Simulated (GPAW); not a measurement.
# Cost against accuracy in the optics of PbF2 (Fluorocronite), part 2 of 2

How far do the settings move the optical read-outs of PbF2 (Fluorocronite)? The cell comes from an older database entry, whose edges can differ from later determinations, mostly by under a per cent.

GPAW 26.7.0; DFT, LDA, plane-wave PAW (GPAW data sets), scalar-relativistic, RPA, optical limit.

So far, electronic dielectric constant ε∞, mean over x, y and z (by symmetry where fewer were run): step 4 (dielectric function, RPA) 3.36.

The database entry behind the starting cell differs from later determinations by our own check (0.1 to 0.3 % short, probably kX units), so it need not match the best structure at ambient conditions.

**8. Long-range kernel, α = 0.35 with scissors of 0.5 eV**

The long-range kernel −α/q² adds an attraction of electron and hole with one typed parameter; it suits continuum excitons, not bound series.

This step: DFT, LDA, plane-wave PAW (GPAW data sets), scalar-relativistic, linear-response TDDFT with the long-range kernel, α = 0.35, optical limit (GPAW 26.7.0).

Input file df.py:

```python
from gpaw.response.df import DielectricFunction

df = DielectricFunction('full.gpw', frequencies={'type': 'nonlinear', 'domega0': 0.03, 'omega2': 8},
                        ecut=30,
                        eta=0.15,
                        nbands=41,
                        eshift=0.5,
                        txt='df.txt')
for direction in ['x']:
    df.get_dielectric_function(xc='LR0.35', direction=direction, filename=f'df_{direction}.csv')
```

Run with:

```console
$ OMP_NUM_THREADS=1 python df.py
```

The program printed:

```text
Using integrator: PointIntegrator
NonLinearFrequencyDescriptor(from 0.000 to 60.499 eV, 489 points)
Nonperiodic BCs:  [False False False]
Using integrator: PointIntegrator
NonLinearFrequencyDescriptor(from 0.000 to 60.499 eV, 489 points)
Nonperiodic BCs:  [False False False]

Calculating chi0 body with:
    Ground state adapter containing:
    Number of spins: 1
    Number of kpoints: 4096
    Number of irreducible kpoints: 145
    Number of completely occupied states: 14
    Number of partially occupied states: 14

    Linear response parametrization:
    q_c: [0.0, 0.0, 0.0]
[...]
Calculating chi0 optical extensions with:
    Ground state adapter containing:
    Number of spins: 1
    Number of kpoints: 4096
    Number of irreducible kpoints: 145
    Number of completely occupied states: 14
    Number of partially occupied states: 14

    Linear response parametrization:
    Number of frequency points: 489
    Planewave cutoff: 30.0
    Number of bands: 41
    Number of planewaves: 15
    Broadening (eta): 0.15
Integrating chi0 head and wings.

Symmetries of q_c:
    Direct symmetries (Uq -> q): 48
    Indirect symmetries (TUq -> q): 0
In total 48 allowed symmetries.

145 groups of equivalent kpoints. 96.4599609375% reduction.

Integral kind: spectral function wings
```

The job ended after 35 s (1 thread of Arm Neoverse V1, shared host; peak memory 0.24 GiB).

This step gave:

- electronic dielectric constant ε∞, mean over x, y and z (by symmetry where fewer were run): 3.382
- main peak of Im epsilon, first axis: 8.316 eV

The Im ε has structure finer than the step of the table below, so its rows give means over 1 eV, whole bins alone (the curve runs from 0 to 19.9 eV). Peaks (eV: height): base run 5.4: 3.96, 6.9: 4.58, 7.8: 6.10, 9.3: 3.95, 14.3: 1.66, 16.9: 1.40; long-range kernel, α = 0.35 with scissors of 0.5 eV 5.8: 4.87, 7.4: 5.07, 8.3: 6.20, 9.8: 3.85, 14.8: 1.62, 17.4: 1.41.

The runs together. Table of Im ε by photon energy; means over each step:

```tsv
photon energy (eV)	base run	long-range kernel, α = 0.35 with scissors of 0.5 eV
1	0.0133	0.0121
2	0.0317	0.0280
3	0.0683	0.0563
4	0.249	0.136
5	2.42	1.13
6	3.05	3.93
7	3.88	4.22
8	4.28	4.63
9	2.91	2.68
10	2.04	2.87
11	1.21	1.38
12	0.703	0.904
13	0.856	0.732
14	1.10	0.898
15	0.546	0.959
16	0.947	0.629
17	1.34	1.26
18	1.27	1.29
19	1.34	1.30
```

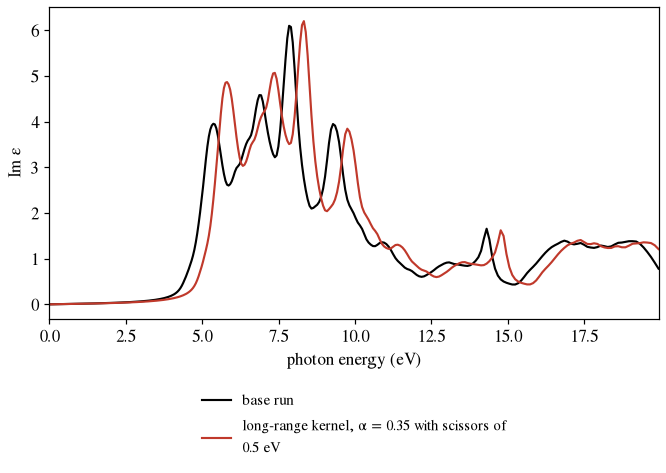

Im ε, plotted against photon energy.

ε∞ goes from 3.36 to 3.38 and the main peak goes from 7.87 to 8.32 eV, at about the same cost with the bands' step included (this step alone took 35 s, against 36 s). Kernel and scissors change together here, so their effects are mixed.

**9. Local-field cutoff, 130 eV**

Local fields come from the short-wavelength part of the response; the cutoff sets how many plane waves describe it.

This step: DFT, LDA, plane-wave PAW (GPAW data sets), scalar-relativistic, RPA, optical limit (GPAW 26.7.0).

Input file df.py:

```python
from gpaw.response.df import DielectricFunction

df = DielectricFunction('full.gpw', frequencies={'type': 'nonlinear', 'domega0': 0.03, 'omega2': 8},
                        ecut=130,
                        eta=0.15,
                        nbands=41,
                        txt='df.txt')
for direction in ['x']:
    df.get_dielectric_function(xc='RPA', direction=direction, filename=f'df_{direction}.csv')
```

Run with:

```console
$ OMP_NUM_THREADS=1 python df.py
```

The program printed:

```text
Using integrator: PointIntegrator
NonLinearFrequencyDescriptor(from 0.000 to 60.499 eV, 489 points)
Nonperiodic BCs:  [False False False]
Using integrator: PointIntegrator
NonLinearFrequencyDescriptor(from 0.000 to 60.499 eV, 489 points)
Nonperiodic BCs:  [False False False]

Calculating chi0 body with:
    Ground state adapter containing:
    Number of spins: 1
    Number of kpoints: 4096
    Number of irreducible kpoints: 145
    Number of completely occupied states: 14
    Number of partially occupied states: 14

    Linear response parametrization:
    q_c: [0.0, 0.0, 0.0]
[...]
Calculating chi0 optical extensions with:
    Ground state adapter containing:
    Number of spins: 1
    Number of kpoints: 4096
    Number of irreducible kpoints: 145
    Number of completely occupied states: 14
    Number of partially occupied states: 14

    Linear response parametrization:
    Number of frequency points: 489
    Planewave cutoff: 130.0
    Number of bands: 41
    Number of planewaves: 169
    Broadening (eta): 0.15
Integrating chi0 head and wings.

Symmetries of q_c:
    Direct symmetries (Uq -> q): 48
    Indirect symmetries (TUq -> q): 0
In total 48 allowed symmetries.

145 groups of equivalent kpoints. 96.4599609375% reduction.

Integral kind: spectral function wings
```

The job ended after 48 s (1 thread; peak memory 0.86 GiB).

This step gave:

- electronic dielectric constant ε∞, mean over x, y and z (by symmetry where fewer were run): 3.263
- main peak of Im epsilon, first axis: 7.914 eV

The Im ε has structure finer than the step of the table below, so its rows give means over 1 eV, whole bins alone (the curve runs from 0 to 19.9 eV). Peaks (eV: height): base run 5.4: 3.96, 6.9: 4.58, 7.8: 6.10, 9.3: 3.95, 14.3: 1.66, 16.9: 1.40; local-field cutoff, 130 eV 5.4: 3.65, 6.9: 4.56, 7.9: 6.03, 9.3: 3.88, 14.4: 1.45, 19.2: 1.34.

The runs together. The Im ε by photon energy; means over each step:

```tsv
photon energy (eV)	base run	local-field cutoff, 130 eV
1	0.0133	0.0125
2	0.0317	0.0297
3	0.0683	0.0637
4	0.249	0.227
5	2.42	2.17
6	3.05	2.87
7	3.88	3.81
8	4.28	4.20
9	2.91	2.87
10	2.04	2.08
11	1.21	1.16
12	0.703	0.663
13	0.856	0.782
14	1.10	0.954
15	0.546	0.527
16	0.947	0.825
17	1.34	1.21
18	1.27	1.17
19	1.34	1.30
```

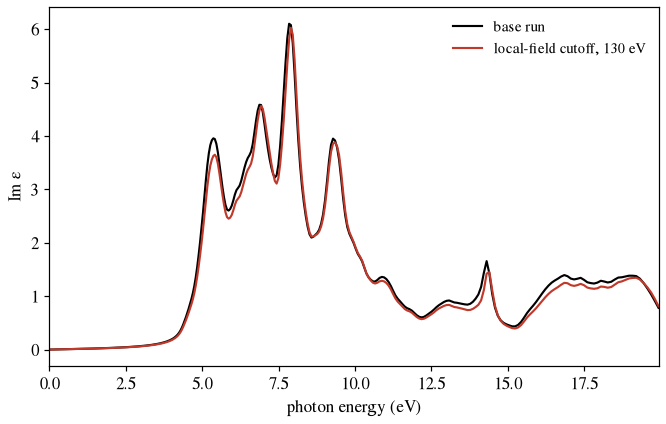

Im ε, plotted against photon energy.

ε∞ goes from 3.36 to 3.26 and the main peak goes from 7.87 to 7.91 eV, at about the same cost with the bands' step included (this step alone took 48 s, against 36 s).

**10. Cost and result**

Missteps, static runs and runs along another axis are left out of this table.

Times include the step that made the bands; memory is that of the last step alone.

Times are for 1 thread of Arm Neoverse V1, shared host. The runs compared:

```tsv
no.	run	electronic dielectric constant ε∞, mean over x, y and z (by symmetry where fewer were run)	main peak of Im epsilon, first axis (eV)	time	memory (GiB)
1	dielectric function, RPA	3.36	7.872	5.2 min	0.24
2	tetrahedron sum	3.362	7.864	5.2 min	0.25
3	scissors of 1.5 eV	3.011	9.373	5.1 min	0.24
4	long-range kernel, α = 0.35 with scissors of 0.5 eV	3.382	8.316	5.1 min	0.24
5	local-field cutoff, 130 eV	3.263	7.914	5.4 min	0.86
```

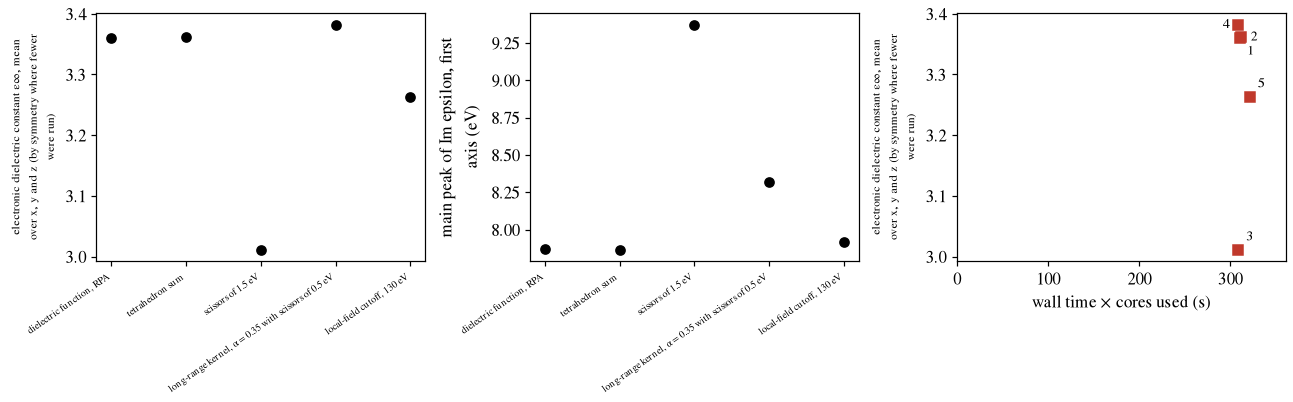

The series as plots; the last panel sets the first result against cost, with the runs numbered as in the table.

**11. Results**

| Property | Result |
| --- | --- |
| electronic dielectric constant ε∞, mean over x, y and z (by symmetry where fewer were run) (RPA) | 3.36 |
| main peak of Im epsilon, first axis | 7.87 eV |

**Reading.** ε∞, missteps apart, moves most in “scissors of 1.5 eV” (-10 %) and “local-field cutoff, 130 eV” (-3 %). It changes by under 1 % in “long-range kernel, α = 0.35 with scissors of 0.5 eV” and “tetrahedron sum”. On the mesh the gap is 4.19 eV and the least direct gap 4.36 eV, so on this mesh the band edges lie at different points. Across the runs of step 10 the electronic dielectric constant ε∞, mean over x, y and z (by symmetry where fewer were run) runs from 3.01 (scissors of 1.5 eV) to 3.38 (long-range kernel, α = 0.35 with scissors of 0.5 eV). In the base spectrum excitons and phonon-assisted transitions are missing; LDA gaps are as a rule too small, which pulls the onset down and ε∞ up, while the missing spin-orbit coupling works the other way with such heavy atoms. Long-range and bootstrap kernels model the attraction of electron and hole only roughly. Spin-orbit coupling is left out although heavy atoms are present. The sum runs over mesh points, so small or evenly spaced maxima can still be ripples of the mesh. In this version of GPAW the matrix elements of the optical limit are incomplete, which can lower ε − 1 by up to a tenth where first-row anions or d states rule, and shift it by more in d metals.

[Machine, clock and banner lines and Python warnings are left out of the logs.]

[Logs are printed without paths, hosts, clocks, repeated set-up lines and the standing remarks that a program may print on its own settings, such as how far it seeks lower states.]

[Hosts, paths, dates, database ids (printed as entryN), source tags and the programs' standing remarks are cut or masked in the printed files.]
